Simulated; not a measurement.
# Charge state +1 of P_O in SnO2 (P4_2/mnm), part 2 of 2

One charge state (+1) of a substitutional impurity in SnO2 (P4_2/mnm), run in a cell of 72 host atoms with 1 O taken out and 1 P put in.

Plane-wave PAW DFT, r2SCAN; relaxation and single points of a defect supercell at fixed charge in a uniform background.

So far: The starting structure; Relaxation, r2SCAN.

**2. Relaxation, r2SCAN (continued)**

Level of this step: plane-wave PAW DFT, r2SCAN; relaxation of all atoms of a defect supercell at fixed charge in a uniform background; PAW set soft_1.

The steps of the relaxation:

```
step  energy less that of the first step (eV)  largest force component (eV/Å)
   1                                   0.0000                         10.5415
   2                                  -4.4865                          3.5929
   3                                  -6.1778                          1.0181
   4                                  -6.4151                          0.9008
   5                                  -6.5754                          0.9144
   6                                  -6.6996                          0.4657
   7                                  -6.6895                          0.5591
   8                                  -6.7495                          0.2282
   9                                  -6.7401                          0.2166
  10                                  -6.7619                          0.0535
  11                                  -6.7469                          0.3362
  12                                  -6.7628                          0.0194
```

Relaxation steps 7, 9, 11 were tried and not accepted.

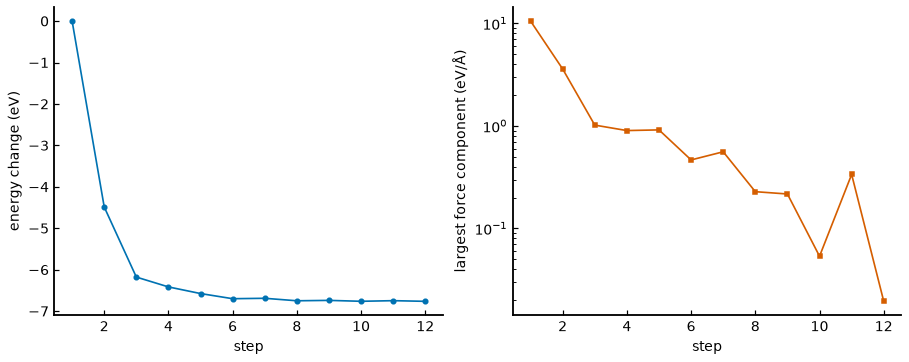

Energy and largest force along the relaxation.

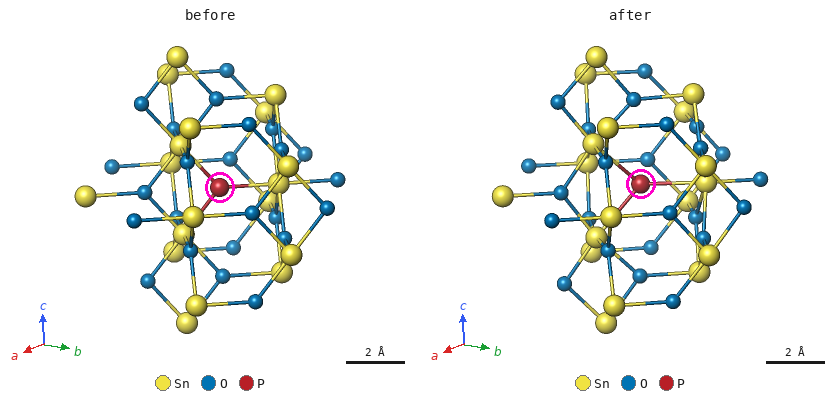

Before and after: the atoms that start within 5 Å of the centre. P28, which moves most, is ringed if it is among them.

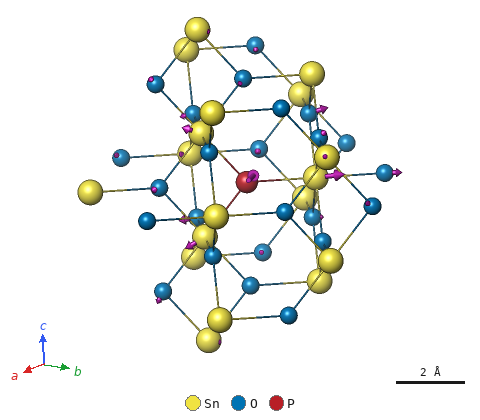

Displacements in the relaxation from the typed sites near the centre, exaggerated, the mean shift taken out; the longest in the cell stands for 0.73 Å.

The atoms that moved most (Å, from the sites as typed, ahead of the random displacement, the mean shift of all atoms taken out):

```
atom      dx      dy      dz  length
 P28  -0.625  -0.359  -0.099   0.727
Sn25  -0.116   0.328   0.061   0.353
 O35  -0.145   0.156   0.058   0.221
Sn62   0.147  -0.121  -0.099   0.215
 O12   0.100  -0.170  -0.038   0.201
Sn68   0.147  -0.098   0.076   0.192
 O27  -0.093   0.146   0.006   0.174
 O39   0.066  -0.012  -0.091   0.113
```

The largest force component ends at 0.0194 eV/Å, within the tolerance of 0.02 eV/Å. The energy fell by 6.76 eV, counted from the randomly displaced start.

Neighbours of P28 at the end:

```
atom  distance (Å)
Sn25         2.348
Sn62         2.430
 O29         2.522
Sn68         2.542
  O9         2.642
 O12         2.684
 O18         2.694
 O35         2.792
```

**3. Levels and charges at this geometry**

The relaxed structure is kept and the sampling changed to a 2×2×2 shifted mesh. This run also reports how far each state near the gap is spread, and the spin density at the nuclei.

The sampling is now a 2×2×2 shifted mesh.

Contents of qp1_M2.point/input.yaml:

```yaml
crystal:
  checkpoint: "../qp1_M2.relax.run"
  host: checkpoint
total_charge: 1
basis:
  ecutwfc: 500
  xc_grid: 2
hamiltonian:
  xc: r2scan
  pseudopotentials: { kind: paw, paw: { folder: soft_1 } }
kpoints:
  mp_grid: { grid: [2, 2, 2], shift: [0.5, 0.5, 0.5] }
magnetization:
  spin_polarized: true
  initial_magnetization: 2
  spin_locking: { lock_magnetization: hard }
scf:
  occupations: { method: fermi_dirac, width: 0.01 }
  max_iter: 60
output:
  forces: true
  eigenvalues: true
  charged_corrections:
    epsilon: [4.6, 4.6, 4.91]
    static_epsilon: [13.48, 13.48, 10.42]
    defect_position: [0.402971, 0.597029, 0.5]
  eigenstates: { localisation: true }
  populations: true
  efg: {}
checkpoint:
  read: "../qp1_M2.relax.run"
  write: "../qp1_M2.point.run"
  compress: false
  write_wavefunctions: false
  write_every: 100000
```

Command:

```bash
> dft run input.yaml --threads 4 --pin off --max-ram 15073MiB --backend cpu --events-out ev --progress --plain --runs-dir out
```

Numbers of over 12 decimals in the logs are rounded to 6 here.

The program printed:

```text
[...]
crystal.checkpoint: the structure is that of <dir>, a `relax` run, at its step 12: its result, under r2scan at a charge of 1 e; 72 atoms read, 0 with a starting moment; crystal.structure_sha256 for this input is
Sn: output.efg is read without spin–orbit coupling, which moves field gradients at and beside such atoms by some per cent and up to a factor of two; PAW files take it under magnetization.noncollinear and magnetization.spin_orbit
[...]
Crystal: 72 atoms, lattice volume = 869.415 Å³
Basis set: ecut = 500 eV, 22119 PW (Γ), exchange–correlation on 144×144×144 points (8 copies of the dense FFT grid, shifted against one another)
Bands: 384, of which v1, the nominal top of the filled ones, is band 311 counted from 1 (310 counted from 0)
Symmetry: 1 space group operations
[...]
k-points: 4 of 8 (time reversal used)
[...]
Stability of the state it starts from, as read at its close in the collinear treatment: not read, because the mixer in use, unlike msr1, does not test its closes by its own steps (another_mixer); its run was given moments
Starting moments: Σ|m| = 2 μB on 72 of 72 sites; this step starts from the density that it was given
[...]
SCF iter   7: F=-172426.899639 eV  HF=-172426.899639 eV  |F-HF|=2.58e-8  |Δ(HF+E_count)|=   9.09e-8  Δρ=1.88e-6 (↑1.88e-6 ↓1.80e-6)  dr2=8.46e-8  dr2_τ=1.06e-9  dr2_m=1.08e-9  M=2.000 μB ∫|m|=2.180 μB  ethr=1.61e-11  ⟨swp⟩=9.2  Hψ=12380  notcnv=0
SCF 1 converged in 7 iterations: F = -172426.899639 eV  dr2 = 8.46e-8
[...]
this state was not tested for a lower state beside it, because the mixer in use, unlike msr1, does not test its closes by its own steps (another_mixer; see scf.mixing.algorithm and scf.lower_state_search)
SCF converged after 7 iterations
Magnetization: 2.0000 μB (312.0000 up, 310.0000 down)
Absolute magnetization: 2.1860 μB (∫|ρ↑−ρ↓|, with the PAW one-centre terms)
[...]
Per-site moments (μB) at R_I (Å): [(0.00017112, 0.841557), (3.851977699806441e-5, 0.839755), (-0.0011462, 0.850406), [... 69 left out ...]
Free energy (F): -172426.899639 eV
[...]
Internal energy: -172426.899639 eV  (E = F + TS)
E sigma→0 (E₀):  -172426.899639 eV
Fermi energy:    10.139950 (↑ 10.925626, ↓ 10.114550) eV
[...]
--- Forces (eV/Å), atoms counted from 1 ---
  atom   1  Sn     0.00385230    -0.00207468    -0.01375535
  atom   2  Sn    -0.00110062    -0.00009288    -0.00319965
  [... 15 atoms left out ...]
  atom  18  O     -0.00913216     0.00395745    -0.00855296
  [... 6 atoms left out ...]
  atom  25  Sn     0.00865436    -0.00958004     0.00629209
  [... 2 atoms left out ...]
  atom  28  P      0.00430792    -0.00470475     0.03720554
  atom  29  O     -0.01459479     0.00464433    -0.01929371
  atom  30  O     -0.00599992     0.00465299    -0.00586352
  [... 14 atoms left out ...]
  atom  45  O      0.00550528    -0.00578228     0.00128713
  [... 16 atoms left out ...]
  atom  62  Sn     0.02035884    -0.00271988     0.00009303
  [... 2 atoms left out ...]
  atom  65  O      0.00300862     0.00468524    -0.00121933
  [... 2 atoms left out ...]
  atom  68  Sn    -0.00828788    -0.01125789    -0.00237243
  [... 2 atoms left out ...]
  atom  71  O      0.00279502     0.00410175    -0.00244260
  [... 1 atom left out ...]
  max |Σ_I F_I| component: 1.87e-3 eV/Å
--- PAW observables at the nuclei: V_zz in 10²¹ V/m², potentials from the cell's mean, atoms counted from 1 ---
  [... 34 lines on atoms farther from the defect left out ...]
  atom  18  O  V_zz =    -9.239593   η = 0.2162   by run symmetry: allowed
            electrostatic potential = -626.964056 V   contact ρ = 2156.571459 e/Å³   contact ρ_s (e/Å³): all electrons +0.630578, valence +0.863896
  [... 12 lines on atoms farther from the defect left out ...]
  atom  25  Sn V_zz =   -18.889743   η = 0.5458   by run symmetry: allowed
[...]
atom  28  P  V_zz =   -11.900717   η = 0.2955   by run symmetry: allowed
[...]
atom  29  O  V_zz =    -5.502388   η = 0.5073   by run symmetry: allowed
[...]
atom  30  O  V_zz =    -9.779605   η = 0.0557   by run symmetry: allowed
[...]
atom  45  O  V_zz =   -10.839400   η = 0.2299   by run symmetry: allowed
[...]
atom  62  Sn V_zz =   -13.291399   η = 0.2523   by run symmetry: allowed
[...]
atom  65  O  V_zz =   -10.236408   η = 0.1630   by run symmetry: allowed
[...]
atom  68  Sn V_zz =    -6.179328   η = 0.8475   by run symmetry: allowed
[...]
atom  71  O  V_zz =   -10.392111   η = 0.2581   by run symmetry: allowed
[...]
F Makov-Payne    = n/a  (the rows are of the electrons' constant alone; dft place-levels tells what screens the charge)
[...]
--- Band table (eV; the first three rows and the last of 8) ---
[...]
[... further k-points left out ...]
--- Löwdin populations: 72 sites ---
  site symbol       q [e]    m [muB]
     0     Sn     12.1362    -0.0008
     1     Sn     12.1241    -0.0000
  [... 15 atoms left out ...]
    17      O      6.8262     0.1427
  [... 6 atoms left out ...]
    24     Sn     12.2997    -0.0033
  [... 2 atoms left out ...]
    27      P      4.9332     1.1709
    28      O      6.8145     0.1589
    29      O      6.8491     0.0405
  [... 14 atoms left out ...]
    44      O      6.8469     0.0409
  [... 16 atoms left out ...]
    61     Sn     12.3002     0.0091
  [... 2 atoms left out ...]
    64      O      6.8583     0.0199
  [... 2 atoms left out ...]
    67     Sn     12.2724     0.0625
  [... 2 atoms left out ...]
    70      O      6.8534     0.0348
  [... 1 atom left out ...]
  spilling = 0.005097 (of n_electrons = 622.000000)
```

Wall time 3.8 min (4 threads of Intel Xeon Platinum 8559C (Emerald Rapids), shared host); peak memory 8.1 GiB.

Under r2SCAN at a 2×2×2 shifted mesh the largest force component on this structure is 0.04 eV/Å.

From eigenstates.tsv, first k-point; energies on the run's zero. The participation number counts the atoms that a state is spread over, of 72; bands count from 0.

```
spin  band  energy (eV)  occupation  participation  largest share on  share
down   304        8.494        1.00           37.6               O47   0.06
down   305        8.570        1.00           35.0                O3   0.06
down   306        8.583        1.00           31.9               O70   0.06
down   307        8.624        1.00           33.9               O41   0.06
down   308        8.906        1.00           42.5               O16   0.04
down   309        9.724        1.00            7.9               P28   0.27
down   310       10.528        0.00            6.1               P28   0.35
down   311       11.316        0.00            4.5               P28   0.45
down   312       12.194        0.00           52.0               P28   0.08
down   313       13.616        0.00           63.2              Sn38   0.03
down   314       13.667        0.00           64.4               Sn8   0.03
  up   306        8.565        1.00           32.2               O59   0.05
  up   307        8.599        1.00           31.2               O41   0.07
  up   308        8.867        1.00           41.9               O69   0.04
  up   309        9.427        1.00            7.2               P28   0.33
  up   310        9.485        1.00            8.6               P28   0.26
  up   311        9.755        1.00            4.3               P28   0.45
  up   312       12.081        0.00           68.8               Sn7   0.02
  up   313       13.572        0.00           66.4               Sn7   0.03
  up   314       13.614        0.00           66.3              Sn20   0.03
  up   315       13.769        0.00           67.2              Sn61   0.03
  up   316       14.261        0.00           58.8              Sn25   0.03
```

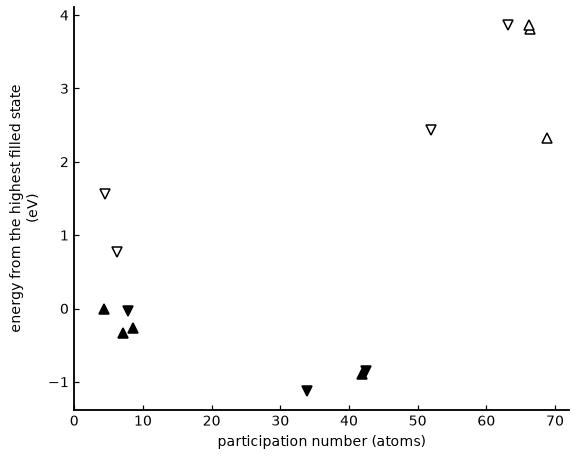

States next to the filling edge at the first k-point: energy against spread. Filled marks are occupied, open marks empty; triangles up and down are the spins.

Under r2SCAN at the first k-point of a 2×2×2 shifted mesh, the highest filled state is spin up, spread over 4 of 72 atoms, and the lowest empty one, 0.77 eV above it, is spin down, spread over 6 of 72 atoms.

Löwdin populations of the atoms near the centre, and their excess over far atoms of the same element, which can also hold differences between inequivalent host sites (the log counts sites from 0):

```
atom  distance from the centre (Å)  electrons  excess
 P28                          0.72      4.933       -
Sn68                          2.24     12.272   0.145
Sn62                          2.26     12.300   0.173
Sn25                          2.38     12.300   0.172
 O45                          2.67      6.847  -0.013
 O71                          2.91      6.853  -0.006
 O65                          2.92      6.858  -0.001
 O30                          2.95      6.849  -0.010
```

The largest moments in the atoms' spheres: P28 0.64, O29 0.14, O18 0.13, O9 0.10, O12 0.06, O30 0.04 μB.

Isotropic hyperfine couplings from the contact spin densities (Fermi contact term with core polarisation, no dipolar part), the largest:

```
atom  isotope  distance from the centre (Å)  contact spin density (e/Å³)  A (MHz)
 P28      31P                          0.72                         4.97    667.4
Sn68    119Sn                          2.24                         4.28   -531.7
Sn62    119Sn                          2.26                        0.920   -114.2
Sn25    119Sn                          2.38                        0.684    -84.9
Sn26    119Sn                          4.26                       -0.319     39.6
 Sn7    119Sn                          3.67                       -0.317     39.4
Sn19    119Sn                          3.78                       -0.277     34.5
 O18      17O                          2.96                        0.631    -28.3
 O29      17O                          2.95                        0.503    -22.6
Sn67    119Sn                          4.85                        0.180    -22.4
```

From the caveats of place-levels on the r2SCAN run of this state at a 2×2×2 shifted mesh, each cut to its opening words:

- charge +1 (2 μB): its displacements don't fall off away from the defect: farther atoms stand 0.049 Å off the host's places
- charge +1 (2 μB): flagged: stability check not made

**4. Summary of results**

| Item | Value |
| --- | --- |
| charge | +1 |
| total moment | 2.00 μB, locked in the input |
| energy over the lowest state of this charge, uncorrected | 1.18 eV |
| energy gained in the first finished relaxation of this state as set up | 6.76 eV, from the randomly displaced start |
| largest displacement from the ideal sites | 0.73 Å |
| neighbours of P28 | Sn 2.35, Sn 2.43, O 2.52, Sn 2.54, O 2.64, O 2.68, O 2.69 Å |
| correction by place-levels, image charge and alignment (r2SCAN) | 0.33 eV |
| move of P28 off its site | 0.73 Å |
| highest filled state at the first k-point | spin up, spread over 4 of 72 atoms |
| lowest empty state at the first k-point | 0.77 eV above it, spin down, spread over 6 of 72 atoms |
| largest moment in an atom's sphere | 0.64 μB on P28 |
| largest contact hyperfine coupling | 667 MHz (31P, P28) |

At charge +1 the cell relaxes by 6.76 eV from its start (a figure that depends in part on that start) in its first finished relaxation; after the last one (r2SCAN) atoms stand up to 0.73 Å from the ideal sites; at the first k-point the highest filled state is spread over 4 of 72 atoms and the lowest empty one lies 0.77 eV above it. place-levels (r2SCAN) holds charge +1 at 0 μB (lowest) and 2 μB (1.21 eV over the lowest), and puts (+1/0) at 1.89 eV above the valence top, with a gap of 1.80 eV. Another run of this charge, with another spin or start, lies 1.18 eV lower under r2SCAN at a 2×2×2 shifted mesh, so this is not the ground state. The energy fell by 6.763 eV from the randomly displaced start; against the sites as typed, P28 ends farthest off, by 0.73 Å, once the mean shift is taken out. P28 ends 0.72 Å from where it was put, so the defect's name tells the start alone. Limits: r2SCAN makes the gap too small and tends to spread out bound carriers; spin–orbit coupling, which can matter with heavy atoms, is left out.

[Logs are printed without paths, hosts, clocks, repeated set-up lines and the standing remarks that a program may print on its own settings, such as how far it seeks lower states.]

[Hosts, paths, dates, database ids (printed as entryN), source tags and the programs' standing remarks are cut or masked in the printed files.]

[A defect's name tells the site on which it was built; relaxed atoms can leave that site.]

[For some hosts the program warned that the k-mesh of the response run may be too coarse for force constants and the static dielectric constant; such warnings are not shown here.]
